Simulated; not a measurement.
# Relaxation around Se on the O site in LaOF

Se on the O site in LaOF, a crystal with space group R3̄m: charge state +1, in a supercell of 36 atoms whose total spin moment was set to 1 μB. The atoms were relaxed with r²SCAN.

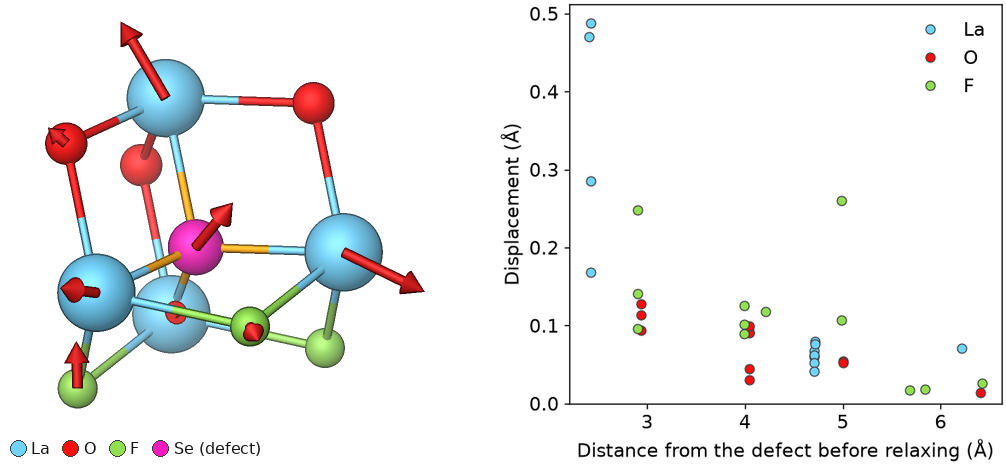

Left: the surroundings of the defect before relaxing, with arrows 3 times as long as the displacements. Right: how far each other atom moves.

The nearest neighbours of the Se atom are four La. Their distance from it grows from 2.42 to 2.75 Å on average. They don't all do so alike: afterwards they lie between 2.68 and 2.82 Å away. One O from farther out comes as near as that, 2.52 Å away. Se itself leaves the site's centre by 0.34 Å. The largest displacement of another atom is 0.49 Å; beyond 3.6 Å, half the shortest distance between a defect and its periodic image, no atom moves by more than 0.26 Å.

Run time: 7.8 min on 2 threads of Arm Neoverse V1, shared host (relaxation of atoms, r2SCAN, spin-polarised, La12SeO11F12, 36 atoms, charge +1, k-mesh 1×1×1, cutoff 500 eV).
